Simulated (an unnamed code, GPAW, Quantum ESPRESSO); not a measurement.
# Monolayer H-TiS2: surface electronic structure, part 2 of 6

Aim: the bands that angle-resolved photoemission would see on monolayer H-TiS2, and the vacuum level.

unnamed code, Quantum ESPRESSO 7.5 and GPAW 26.7.0; DFT, PBEsol, plane-wave PAW, default files, scalar-relativistic (the session's first sound run).

So far, gap on the k-mesh (eV): step 3 (relaxing the atoms) 0.708.

### Step 4. Bands by layer (continued)

Peaks of A(k,E) at the labelled points: for each region the eleven nearest the zero at most, each over 6 % of that point's highest, and the highest may be left out; weight and spread sum the levels within three half widths or 0.3 eV, so near peaks share levels. Peaks of the spectral function, the first 40 of 59 rows:

```
point  weight on  E (eV)  A (1/eV)  weight near the peak  rms spread of levels (eV)
    K      total   -3.27     3.673                     3                      0.141
    K      total   -2.53     2.097                     2                      0.273
    K      total   -1.99     1.929                     2                      0.273
    K      total   -0.47     1.693                     1                          0
    K      total    1.27     1.729                     1                          0
    K      total    2.21     1.756                     1                          0
    K        top   -3.29     1.108                 0.888                      0.137
    K        top   -2.53     0.595                 0.658                      0.269
    K        top   -1.99     0.707                 0.658                      0.269
    K        top   -0.47     0.448                 0.267                          0
    K        top    1.27      0.11                 0.059                          0
    K        top    2.21     0.069                 0.032                          0
    K     middle   -3.25     0.564                 0.469                      0.153
    K     middle   -2.53     0.582                 0.369                      0.179
    K     middle   -0.45     0.426                 0.243                          0
    K     middle    1.27     1.339                 0.793                          0
    K     middle    2.21     1.256                  0.72                          0
    K     middle    3.55     1.702                  1.35                       0.13
    Γ      total   -4.11     1.625                     1                          0
    Γ      total   -1.35      3.39                     2                          0
    Γ      total   -0.35     4.856                     3                      0.025
    Γ      total    1.79     1.755                     1                          0
    Γ      total    3.27      4.52                     4                      0.133
    Γ      total    3.43     4.515                     4                      0.133
    Γ        top   -4.11     0.406                 0.251                          0
    Γ        top   -1.35     0.566                 0.323                          0
    Γ        top   -0.35      1.22                 0.762                      0.027
    Γ        top    1.79     0.268                 0.145                          0
    Γ        top    3.45      1.03                 0.895                      0.133
    Γ     middle   -4.11     0.588                 0.361                          0
    Γ     middle   -1.35     1.561                 0.949                          0
    Γ     middle   -0.33     1.174                 0.697                      0.018
    Γ     middle    1.79     0.804                 0.467                          0
    Γ     middle    3.45     1.993                 1.729                      0.133
    M      total   -4.47     1.685                     1                          0
    M      total   -3.37     1.833                     1                          0
    M      total   -2.73     1.845                     1                          0
    M      total   -1.67     1.786                     1                          0
    M      total   -0.57     2.296                     2                      0.143
    M      total   -0.37     2.297                     2                      0.143
```

The DOS has structure finer than the step of the table below, so its rows give means over 1 eV, whole bins alone (the curve runs from -14.7 to 6.21 eV). Peaks (eV: height): total -2.8: 5.15, -0.3: 4.86, 3.0: 8.28, 4.4: 4.82; S 3p -2.8: 3.71, -1.7: 3.20, -1.1: 2.61, -0.3: 3.89; Ti 3d -1.1: 1.28, 0.8: 3.28, 3.0: 5.90, 4.4: 2.72; S 3s -11.5: 3.27, -10.8: 3.19; Ti 4s -12.7: 0.268, -12.4: 0.279, -12.1: 0.250, -3.8: 0.231.

* holds the states left over by the projection beside any projected weight of its own. Table of DOS by E, zero at the valence-band maximum; means over each step; values in states/eV/cell:

```
E (eV)    total     S 3p    Ti 3d     S 3s    Ti 4s   Ti 4p*
   -14        0        0        0        0        0        0
   -13    0.279  0.00613  0.00121    0.167    0.104   7.3e-4
   -12     1.37   0.0452   0.0418     1.06    0.199   0.0137
   -11     2.35   0.0390    0.195     2.08   0.0147   0.0151
   -10  0.00887   1.5e-5  0.00101  0.00783        0   8.9e-6
    -9        0        0        0        0        0        0
    -8        0        0        0        0        0        0
    -7        0        0        0        0        0        0
    -6        0        0        0        0        0        0
    -5   0.0283   0.0205  0.00290   4.3e-4  0.00389   5.6e-4
    -4     1.90     1.33    0.343   0.0442    0.147   0.0371
    -3     3.05     2.22    0.539    0.157   0.0863   0.0548
    -2     2.51     1.81    0.592   0.0283   0.0250   0.0507
    -1     2.48     1.67    0.743  0.00674  0.00582   0.0499
     0     2.04     1.71    0.278   0.0328   2.1e-4   0.0214
     1     1.83    0.241     1.50   0.0134   0.0137   0.0612
     2    0.422   0.0482    0.357  0.00229  0.00652  0.00712
     3     4.67     1.12     3.35   0.0620   0.0297    0.110
     4     2.84     1.04     1.63   0.0852   7.4e-5   0.0869
     5    0.223   0.0805    0.128   0.0104        0  0.00443
```

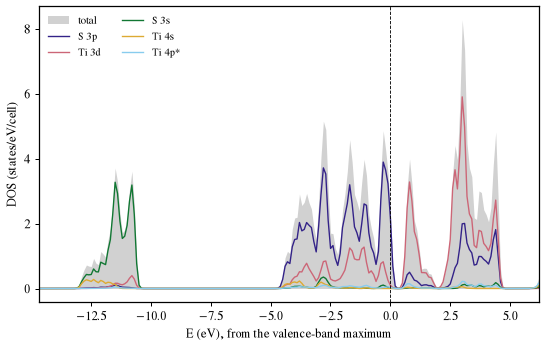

DOS, plotted against E.

This run's widths, added to any smearing of the DOS itself: Gaussian 0.2 eV, Lorentzian 0.2 eV. The intensity by binding energy, zero at the valence-band maximum; values in % of the maximum within 13 eV:

```
binding energy (eV)  21.2 eV  40.8 eV  1486.7 eV  5950 eV  8047.8 eV
                  0     63.1     33.3       16.2     4.16       3.25
                  2     68.9     58.8       16.9     4.70       3.81
                  4     51.4     41.2       15.4     6.69       6.12
                  6    0.998    0.990      0.449    0.277      0.265
                  8    0.353    0.717      0.543    0.482      0.478
                 10        -     3.99       4.00     3.96       3.96
                 12        -     33.8       39.9     40.3       40.4
                 14        -    0.829      0.898    0.895      0.897
```

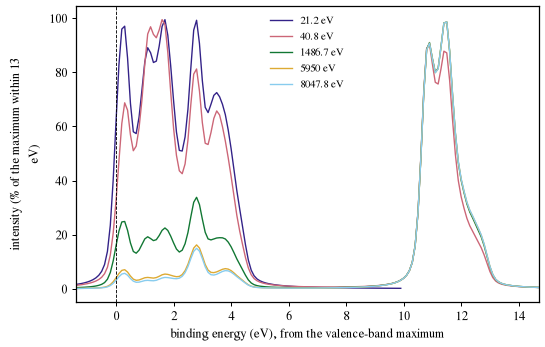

Intensity, plotted against binding energy.

Maxima picked by a test of local sharpness, so broad peaks and shoulders can be missing; peaks within 0.45 eV of a curve's cut are left out. Valence peaks, by row:

```
photon energy (eV)  binding energy (eV)  height (% of the maximum within 13 eV)  main shell  its share (%)
              21.2                 3.47                                    72.6        S 3p           78.8
              21.2                 2.77                                     100        S 3p          83.42
              21.2                 1.67                                   99.86        S 3p          75.17
              21.2                 1.12                                   89.39        S 3p          72.32
              21.2               0.2699                                    98.5        S 3p             86
              40.8                11.42                                   88.85        S 3s          86.39
              40.8                10.87                                   91.53        S 3s          77.84
              40.8                 3.52                                   65.88       Ti 3d          74.03
              40.8                 2.77                                   82.18       Ti 3d          62.98
              40.8                 1.62                                     100       Ti 3d           79.9
              40.8                 1.17                                   97.17       Ti 3d          82.53
              40.8               0.3199                                   69.39       Ti 3d          66.42
              1487                11.47                                     100        S 3s          98.14
              1487                10.87                                   91.85        S 3s          99.05
              1487                 3.62                                    18.9        S 3p          74.59
              1487                 2.77                                   33.95        S 3p          62.36
              1487                 1.67                                    22.5        S 3p          84.67
              1487                 1.07                                   19.25        S 3p          85.94
              1487               0.2699                                   25.31        S 3p          84.92
              5950                11.47                                     100        S 3s          98.61
              5950                10.87                                   91.62        S 3s          99.77
              5950                 3.82                                   7.476        S 3p             36
              5950                 2.82                                   16.24        S 3s          62.59
              5950                 1.72                                   5.471        S 3p          72.31
              5950               0.2699                                   7.159        S 3p           62.2
              8048                11.47                                     100        S 3s          98.59
              8048                10.87                                   91.57        S 3s           99.8
              8048                 3.82                                   6.758        S 3s          39.32
              8048                 2.82                                   14.99        S 3s          67.79
              8048                 1.72                                   4.238        S 3p          65.57
              8048               0.2699                                   5.792        S 3p             54
```

From the valence-band maximum. Planar mean, electrostatic potential against z:

```
z (Å)  planar mean, electrostatic potential (eV)
    0                                       6.74
    2                                       6.74
    4                                       6.74
    6                                       6.35
    8                                      -5.29
   10                                      -5.24
   12                                       6.34
   14                                       6.74
   16                                       6.74
```

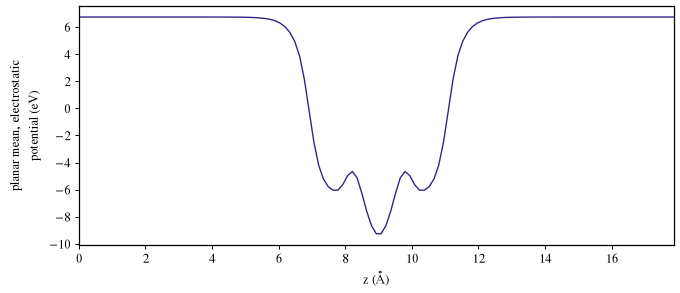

Planar mean, electrostatic potential against z.

The intensity has structure finer than the step of the table below, so its rows give means over 1 eV, whole bins alone (the curve runs from -14.7 to 1.41 eV). Peaks (eV: height): S K-beta -2.8: 99.9, -1.7: 97.4, -0.3: 93.2; S K-beta, E along x -1.7: 127; S K-beta, E along y -1.7: 127; S K-beta, E along z -2.8: 139, -0.2: 186; S L2,3 -11.5: 98.1, -10.8: 92.2.

Shapes are the site's partial DOS without matrix elements, which overweights lines from ligand s bands. Table of intensity by emission energy less the core level's binding energy, zero at the valence-band maximum; means over each step; values in % of the unpolarised maximum:

```
emission energy less the core level's binding energy (eV)  S K-beta  S K-beta, E along x  S K-beta, E along y  S K-beta, E along z  S L2,3  Ti L-alpha
                                                      -14     0.394                0.353                0.353                0.475   0.206       0.191
                                                      -13     0.844                0.603                0.603                 1.33    6.69       0.567
                                                      -12      2.22                 1.39                 1.39                 3.90    39.7        5.11
                                                      -11      2.10                 1.84                 1.84                 2.63    73.6        17.6
                                                      -10     0.940                0.936                0.936                0.949    2.36        2.07
                                                       -9      1.01                 1.02                 1.02                0.994   0.233       0.452
                                                       -8      1.37                 1.40                 1.40                 1.31   0.106       0.399
                                                       -7      2.11                 2.19                 2.19                 1.94  0.0638       0.516
                                                       -6      3.89                 4.14                 4.14                 3.40  0.0479       0.873
                                                       -5      12.6                 14.4                 14.4                 8.81  0.0852        3.06
                                                       -4      57.7                 62.4                 62.4                 48.2    1.62        35.0
                                                       -3      90.5                 82.6                 82.6                  106    5.54        54.3
                                                       -2      88.0                  105                  105                 53.5    1.27        63.9
                                                       -1      87.0                 99.0                 99.0                 63.1   0.384        77.9
                                                        0      65.6                 34.3                 34.3                  128    1.12        27.8
```

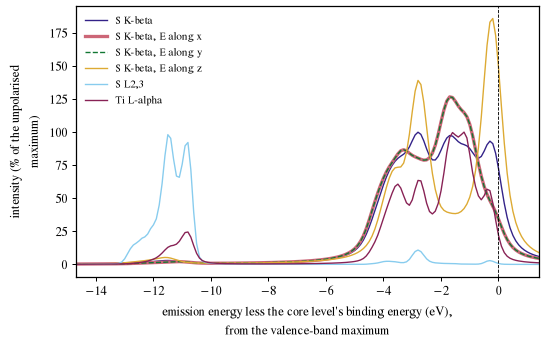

Intensity, plotted against emission energy less the core level's binding energy.

Recipe: projected DOS times atomic cross section and asymmetry factor (linear light, 10° from the polarisation), occupied states only, Fermi edge at 300 K, a Lorentzian width of 0.2 eV growing by 0 eV per eV of binding energy, and a resolution of 0.2 eV. Each atom is damped by exp[−depth/(λ cos θ)], θ = 75° from the normal, λ from the universal curve. Curves are cut 10 eV under the photon energy, above any shell that the free atom's threshold puts out of reach, or at the lower edge of the window: 9.9 eV at 21.2 eV, 14.7 eV at 40.8 eV, 14.7 eV at 1486.7 eV, 14.7 eV at 5950 eV and 14.7 eV at 8047.8 eV. A star in tables and legends marks shells that hold the states left over by the projection (1.1 % of the filled ones), a stand-in for orbitals that the files don't project on. Matrix elements of the solid and inelastic losses aren't modelled, nor non-dipole terms, which matter above 3 keV.

How the area divides among the shells (%):

```
shell  21.2 eV  40.8 eV  1486.7 eV  5950 eV  8047.8 eV
 S 3s      0.0     28.5       65.3     87.3       89.4
 S 3p     80.5     17.0       29.6      8.2        5.9
Ti 4s      0.2      0.7        2.4      4.2        4.6
Ti 3d     19.3     53.8        2.6      0.3        0.2
```

Cross sections used, in Mb an electron:

```
shell  21.2 eV  40.8 eV  1486.7 eV  5950 eV  8047.8 eV
 S 3s        -     0.21     9.8e-4   3.4e-5     1.5e-5
 S 3p      1.1     0.14     2.5e-4   2.5e-6     8.4e-7
Ti 4s    0.081    0.061     2.3e-4   1.0e-5     4.7e-6
Ti 3d      2.5      2.0     9.2e-5   3.0e-7     7.8e-8
```

Regions along c: top from 10.1 to 14.5 Å, middle from 8.4 to 9.6 Å.

States with weight above 0.08 nearest the zero at K of the zone, within the window kept, -4.5 to 3.6 eV (levels that the program groups as degenerate share a row):

```
E (eV)  weight, total  weight, top  weight, middle
 -3.53           1.00         0.27            0.18
 -3.31           1.00         0.33            0.09
 -3.19           1.00         0.28            0.19
 -2.53           1.00         0.27            0.32
 -1.98           1.00         0.39            0.04
 -0.46           1.00         0.27            0.24
  1.27           1.00         0.06            0.79
  2.21           1.00         0.03            0.72
  3.52           1.00         0.05            0.81
```

States with weight above 0.08 nearest the zero at Γ of the zone, within the window kept, -4.5 to 3.6 eV (levels that the program groups as degenerate share a row):

```
E (eV)  weight, total  weight, top  weight, middle
 -4.10           1.00         0.25            0.36
 -1.34           2.00         0.32            0.95
 -0.38           1.00         0.32            0.09
 -0.33           2.00         0.44            0.61
  1.78           1.00         0.14            0.47
  3.22           2.00         0.42            0.81
  3.49           2.00         0.47            0.92
```

States with weight above 0.08 nearest the zero at M of the zone, within the window kept, -4.5 to 3.6 eV (levels that the program groups as degenerate share a row):

```
E (eV)  weight, total  weight, top  weight, middle
 -4.47           1.00         0.29            0.17
 -3.37           1.00         0.35            0.09
 -2.74           1.00         0.26            0.33
 -1.67           1.00         0.24            0.26
 -0.61           1.00         0.32            0.14
 -0.32           1.00         0.29            0.19
  0.68           1.00         0.12            0.56
  2.60           1.00         0.03            0.87
  2.92           1.00         0.03            0.80
```

The largest force component on a free atom is 0.059 eV/Å, a little over the usual target of 0.03 eV/Å.

Cost of the run (unnamed code, SCF, states at listed k-points, fields at the nuclei and DOS, PBEsol, TiS2, 3 atoms, k-mesh 12×12×1, cutoff 420 eV): 2.8 s of wall time on 8 threads of Intel Xeon at 2.60GHz (Ice Lake), shared host.

(Continued in part 3 of 6.)

[Logs are printed without paths, hosts, clocks, repeated set-up lines and the standing remarks that a program may print on its own settings, such as how far it seeks lower states.]

[Hosts, paths, dates, database ids (printed as entryN), source tags and the programs' standing remarks are cut or masked in the printed files.]

[Maps of the electrostatic potential energy from the unnamed code leave out the sawtooth potential of an applied field or a dipole correction, so their vacuum need not be flat; work functions include it.]
